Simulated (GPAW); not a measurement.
# ZnO (zincite): optical spectrum from first principles

Aim: the dielectric function of ZnO (zincite), and the optical constants that follow from it.

Calculated with GPAW 26.7.0; DFT, LDA, plane-wave PAW (GPAW data sets), scalar-relativistic, RPA, optical limit.

## (1) Set-up

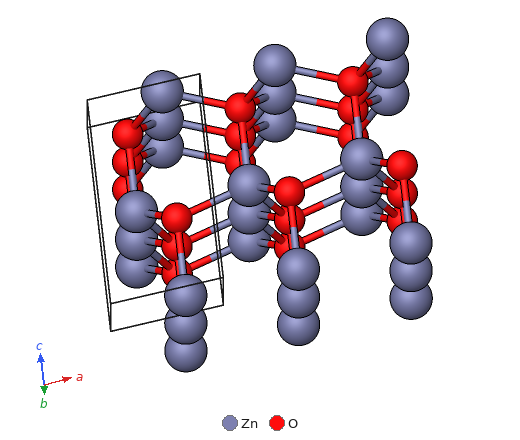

The starting structure, seen from a free direction (zinc blue, oxygen red). 3×3×1 cells are drawn. Some periodic images of atoms are drawn too.

Coordinates:

```cif
data_structure
_symmetry_space_group_name_H-M 'P6_3mc'
_symmetry_Int_Tables_number 186
_cell_length_a 3.2493
_cell_length_b 3.2493
_cell_length_c 5.2057
_cell_angle_alpha 90.000
_cell_angle_beta 90.000
_cell_angle_gamma 120.000
_cell_volume 47.60
loop_
_atom_site_label
_atom_site_type_symbol
_atom_site_symmetry_multiplicity
_atom_site_Wyckoff_symbol
_atom_site_fract_x
_atom_site_fract_y
_atom_site_fract_z
_atom_site_occupancy
Zn1 Zn 2 b 0.66667 0.33333 0.00000 1
O1 O 2 b 0.33333 0.66667 0.87901 1
```

## (2) Bands for the response

At the fixed density, many empty bands are solved on the mesh of the response, since the spectrum sums over them.

This step: DFT, LDA, plane-wave PAW (GPAW data sets), scalar-relativistic, bands at fixed density (GPAW 26.7.0).

nscf.py reads:

```python
from ase.dft.bandgap import bandgap
from gpaw import GPAW, FermiDirac

calc = GPAW('gs.gpw').fixed_density(kpts={'size': (12, 12, 6), 'gamma': True}, nbands=60, convergence={'bands': 54},
                                    occupations=FermiDirac(0.001), txt='nscf.txt')
print('gap (eV)', bandgap(calc, output=None)[0])
print('direct gap (eV)', bandgap(calc, direct=True, output=None)[0])
print('top band over the Fermi level (eV)', min(calc.get_eigenvalues(kpt=k)[53] for k in range(len(calc.get_ibz_k_points()))) - calc.get_fermi_level())
calc.write('full.gpw', mode='all')
```

Launch:

```bash
$ OMP_NUM_THREADS=1 python nscf.py
```

Numbers of over 12 decimals in the logs are rounded to 6 here.

The program printed:

```text
Diagonalizing LCAO Hamiltonian
Converting LCAO to pw mode
convergence criteria:
- Maximum integral of absolute [eigenst]ate change: 4e-08 eV^2 / valence electron
maximum number of iterations: 150

SCF iterations
|iter     |      energy | eigst |  dens |
|iter:   1||             | +3.76 |       |
|iter:   2||             | +2.54 |       |
|iter:   3||             | +1.65 |       |
|iter:   4||             | +0.61 |       |
|iter:   5||             | -0.26 |       |
|iter:   6||             | -1.15 |       |
|iter:   7||             | -2.01 |       |
|iter:   8||             | -2.86 |       |
|iter:   9||             | -3.68 |       |
|iter:  10||             | -4.48 |       |
|iter:  11||             | -5.24 |       |
|iter:  12||             | -6.00 |       |
|iter:  13||             | -6.70 |       |
|iter:  14||             | -7.25 |       |
|iter:  15||             | -7.63c|       |
SCF steps: 15
  __  _  _
 | _ |_)|_||  |
 |__||  | ||/\| - 26.7.0

Versions:
  Python: 3.12.14
  ASE:    3.29.0
  Numpy:  2.5.5
  Scipy:  1.18.1
  Libxc:  7.0.0

Input parameters:
  mode=PW(ecut=500.0),
  convergence={'bands': 54},
  gpts=array([18, 18, 27]),
  kpts=MonkhorstPack(size=(12, 12, 6), gamma=True),
  maxiter=150,
  nbands=60,
  occupations=Occupations(name='fermi-dirac', width=0.001, fixmagmom=False),
  parallel={},
  xc=XC(name='LDA')

--- standard output ---
gap (eV) 0.704953
direct gap (eV) 0.704953
top band over the Fermi level (eV) 41.217358
```

The job ended after 3.4 min (1 thread of Arm Neoverse V1, shared host; peak memory 0.29 GiB).

Read-outs, printed or worked out from the files:

* gap on the k-mesh: 0.7050 eV
* direct gap on the mesh: 0.7050 eV

## (3) Dielectric function, RPA

Transitions between filled and empty bands, summed over the zone, give the optical response, so mesh, band count and broadening shape it.

The induced potential is part of this response.

This step: DFT, LDA, plane-wave PAW (GPAW data sets), scalar-relativistic, RPA, optical limit (GPAW 26.7.0).

df.py reads:

```python
from gpaw.response.df import DielectricFunction

df = DielectricFunction('full.gpw', frequencies={'type': 'nonlinear', 'domega0': 0.03, 'omega2': 8},
                        ecut=50,
                        eta=0.15,
                        nbands=54,
                        txt='df.txt')
for direction in ['x', 'z']:
    df.get_dielectric_function(xc='RPA', direction=direction, filename=f'df_{direction}.csv')
```

Launch:

```bash
$ OMP_NUM_THREADS=1 python df.py
```

The program printed:

```text
Using integrator: PointIntegrator
NonLinearFrequencyDescriptor(from 0.000 to 65.973 eV, 499 points)
Nonperiodic BCs:  [False False False]
Using integrator: PointIntegrator
NonLinearFrequencyDescriptor(from 0.000 to 65.973 eV, 499 points)
Nonperiodic BCs:  [False False False]

Calculating chi0 body with:
    Ground state adapter containing:
    Number of spins: 1
    Number of kpoints: 864
    Number of irreducible kpoints: 100
    Number of completely occupied states: 18
    Number of partially occupied states: 18

    Linear response parametrization:
    q_c: [0.0, 0.0, 0.0]
    Number of frequency points: 499
    Planewave cutoff: 50.0
    Number of bands: 54
    Number of planewaves: 37
    Broadening (eta): 0.15

Integrating chi0 body.

Symmetries of q_c:
    Direct symmetries (Uq -> q): 6
    Indirect symmetries (TUq -> q): 6
In total 12 allowed symmetries.

100 groups of equivalent kpoints. 88.425926% reduction.

Integral kind: spectral function

Calculating chi0 optical extensions with:
    Ground state adapter containing:
    Number of spins: 1
    Number of kpoints: 864
    Number of irreducible kpoints: 100
    Number of completely occupied states: 18
    Number of partially occupied states: 18

    Linear response parametrization:
    Number of frequency points: 499
    Planewave cutoff: 50.0
    Number of bands: 54
    Number of planewaves: 37
    Broadening (eta): 0.15
Integrating chi0 head and wings.

Symmetries of q_c:
    Direct symmetries (Uq -> q): 6
    Indirect symmetries (TUq -> q): 6
In total 12 allowed symmetries.

100 groups of equivalent kpoints. 88.425926% reduction.

Integral kind: spectral function wings
```

The job ended after 30 s (1 thread; peak memory 0.26 GiB).

This step gave:

- electronic dielectric constant ε∞, mean over x, y and z (by symmetry where fewer were run): 5.876

The Im ε has structure finer than the step of the table below, so its rows give means over 1 eV, whole bins alone (the curve runs from 0 to 14.0 eV). Peaks (eV: height): E ∥ x 0.7: 2.30, 1.4: 2.36, 1.8: 2.46, 3.5: 2.13, 4.6: 2.03, 6.9: 3.00, 10.4: 4.03; E ∥ z 1.4: 2.95, 4.6: 2.51, 6.0: 2.99, 6.9: 4.03, 8.1: 2.64, 10.7: 3.54, 11.9: 4.18.

Sum at mesh points, not converged in k; values under the direct gap are tails of Lorentzian lines. The Im ε by photon energy; means over each step:

```tsv
photon energy (eV)	E ∥ x	E ∥ z
1	1.56	1.59
2	1.73	1.78
3	1.67	1.79
4	1.61	1.70
5	1.81	1.84
6	2.46	2.44
7	2.59	3.02
8	2.10	2.31
9	2.40	2.43
10	3.69	2.39
11	3.44	3.11
12	3.19	3.80
13	3.00	3.66
```

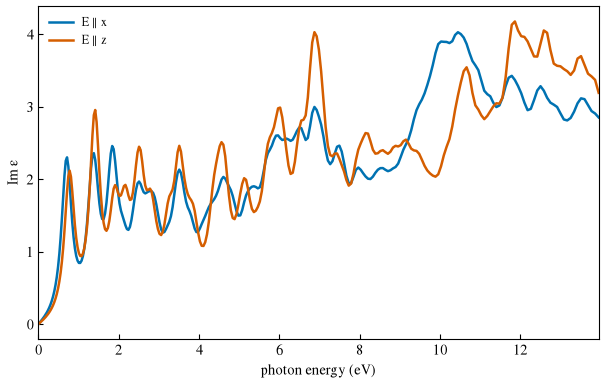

Im ε, plotted against photon energy.

The reflectivity at normal incidence has structure finer than the step of the table below, so its rows give means over 0.5 eV, whole bins alone (the curve runs from 0 to 14.0 eV). Peaks (eV: height): E ∥ x 0.62: 19.8, 1.28: 18.2, 1.77: 16.7, 2.43: 14.7, 6.87: 15.8, 10.59: 21.3, 11.87: 20.4; E ∥ z 0.68: 19.7, 1.35: 19.6, 2.47: 16.0, 3.47: 15.3, 5.97: 16.5, 6.87: 20.1, 10.66: 18.3.

Sum at mesh points, not converged in k. The reflectivity at normal incidence by photon energy; means over each step:

```tsv
photon energy (eV)	E ∥ x (%)	E ∥ z (%)
0.5	18.7	18.6
1.0	15.7	16.6
1.5	16.0	16.1
2.0	13.9	15.0
2.5	13.9	14.5
3.0	12.1	12.4
3.5	13.1	13.8
4.0	11.8	11.3
4.5	13.2	14.2
5.0	12.3	12.2
5.5	13.9	13.7
6.0	14.9	15.3
6.5	14.6	15.3
7.0	14.3	17.7
7.5	12.1	11.7
8.0	11.4	12.9
8.5	11.9	12.7
9.0	13.3	13.0
9.5	16.3	12.0
10.0	19.3	12.1
10.5	20.8	16.7
11.0	19.8	15.7
11.5	18.1	16.7
12.0	19.8	21.7
12.5	20.2	22.8
13.0	20.8	24.1
13.5	22.4	26.8
```

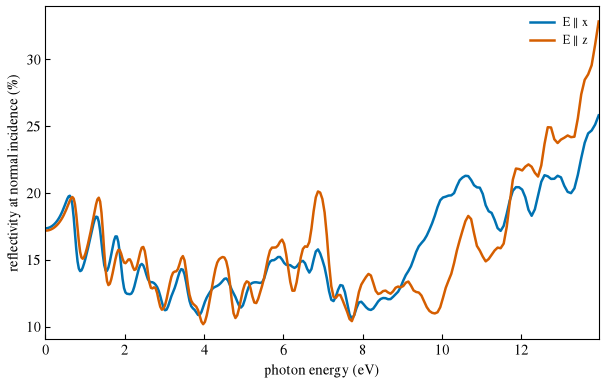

Reflectivity at normal incidence against photon energy.

The Im ε, E ∥ x has structure finer than the step of the table below, so its rows give means over 1 eV, whole bins alone (the curve runs from 0 to 14.0 eV). Peaks (eV: height): without local fields 0.7: 2.28, 1.4: 2.32, 1.8: 2.40, 2.5: 1.92, 3.5: 2.07, 6.9: 3.15, 10.4: 4.65; with local fields 0.7: 2.30, 1.4: 2.36, 1.8: 2.46, 3.5: 2.13, 4.6: 2.03, 6.9: 3.00, 10.4: 4.03.

Sum at mesh points, not converged in k; values under the direct gap are tails of Lorentzian lines. Table of Im ε, E ∥ x by photon energy; means over each step:

```tsv
photon energy (eV)	without local fields	with local fields
1	1.54	1.56
2	1.69	1.73
3	1.62	1.67
4	1.57	1.61
5	1.79	1.81
6	2.49	2.46
7	2.73	2.59
8	2.33	2.10
9	2.82	2.40
10	4.32	3.69
11	3.94	3.44
12	3.74	3.19
13	3.46	3.00
```

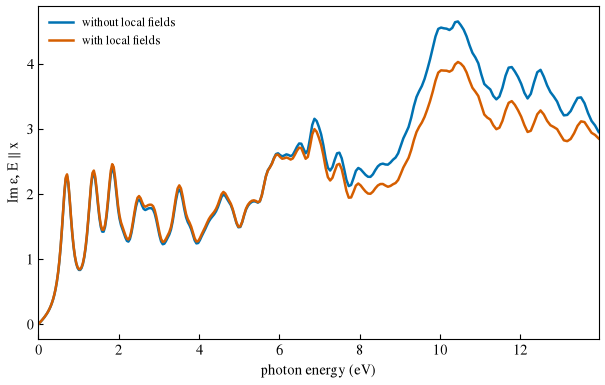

Im ε, E ∥ x, plotted against photon energy.

The loss function −Im 1/ε at q → 0 has structure finer than the step of the table below, so its rows give means over 0.5 eV, whole bins alone (the curve runs from 0 to 14.0 eV). Peaks (eV: height): E ∥ x 0.78: 0.0747, 1.91: 0.113, 3.59: 0.127, 7.61: 0.218, 13.08: 0.348; E ∥ z 3.59: 0.139, 4.70: 0.155, 6.12: 0.166, 7.15: 0.267, 9.55: 0.235, 10.88: 0.239, 13.25: 0.289.

Sum at mesh points, not converged in k; values under the direct gap are tails of Lorentzian lines. The loss function −Im 1/ε at q → 0 by energy loss; means over each step:

```tsv
energy loss (eV)	E ∥ x	E ∥ z
0.5	0.0276	0.0178
1.0	0.0447	0.0445
1.5	0.0698	0.0769
2.0	0.0915	0.0758
2.5	0.0876	0.0993
3.0	0.0950	0.0903
3.5	0.105	0.113
4.0	0.0917	0.0951
4.5	0.105	0.115
5.0	0.106	0.111
5.5	0.105	0.0966
6.0	0.134	0.140
6.5	0.153	0.128
7.0	0.191	0.206
7.5	0.199	0.225
8.0	0.181	0.185
8.5	0.167	0.210
9.0	0.149	0.212
9.5	0.152	0.228
10.0	0.175	0.183
10.5	0.212	0.182
11.0	0.265	0.233
11.5	0.275	0.204
12.0	0.293	0.217
12.5	0.300	0.245
13.0	0.336	0.279
13.5	0.328	0.279
```

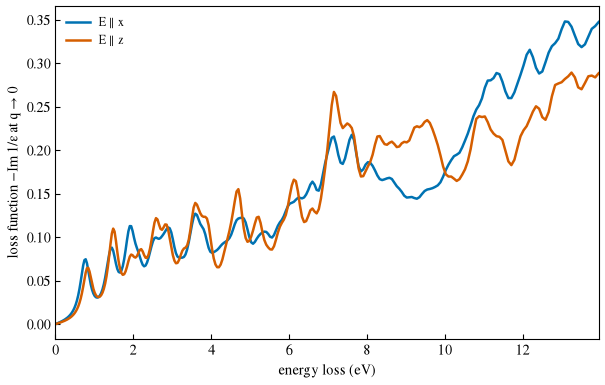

Loss function −Im 1/ε at q → 0, plotted against energy loss.

At chosen wavelengths:

```tsv
wavelength (nm)	n x	k x	R (%) x	1/α x	n z	k z	R (%) z	1/α z
1064	2.38	0.238	17.1	355 nm	2.41	0.233	17.4	364 nm
633	1.99	0.495	13.4	102 nm	2.15	0.432	15.0	117 nm
532	2.13	0.348	14.0	122 nm	2.15	0.408	14.8	104 nm
450	2.01	0.457	13.2	78 nm	1.97	0.471	12.9	76 nm
308	1.98	0.335	11.9	73 nm	1.88	0.303	10.4	81 nm
248	1.94	0.386	11.7	51 nm	2.00	0.427	12.9	46 nm
193	1.94	0.682	14.8	23 nm	2.04	0.588	14.9	26 nm
```

Below the direct gap, k and the depth come from the tails of the Lorentzian lines, not from transitions.

Rows near the edge hang on the gap, which this functional as a rule makes too small, and phonon-assisted absorption is left out.

## (4) What came out

| Property | Result |
| --- | --- |
| electronic dielectric constant ε∞, mean over x, y and z (by symmetry where fewer were run) (RPA) | 5.88 |

At this level (LDA, RPA) ZnO has a mean ε∞ = 5.88 and n = 2.19 at 1550 nm (E ∥ x). On the mesh the gap is 0.70 eV and the least direct gap 0.70 eV. Local fields change the static value along x from 6.02 to 5.90 (-2 %). The static values by axis are 5.90 (x), 5.84 (z). Excitons and phonon-assisted transitions are missing; LDA gaps are as a rule too small, which pulls the onset down and ε∞ up. In this version of GPAW the matrix elements of the optical limit are incomplete, which can lower ε − 1 by up to a tenth where first-row anions or d states rule, and shift it by more in d metals. The sum runs over mesh points 0.20 Å⁻¹ apart with no interpolation, so peaks are partly noise of the mesh; over so small a direct gap single mesh points weigh heavily, so ε∞, n and their changes from run to run can be far off.

[Machine, clock and banner lines and Python warnings are left out of the logs.]

[Logs are printed without paths, hosts, clocks, repeated set-up lines and the standing remarks that a program may print on its own settings, such as how far it seeks lower states.]

[Hosts, paths, dates, database ids (printed as entryN), source tags and the programs' standing remarks are cut or masked in the printed files.]
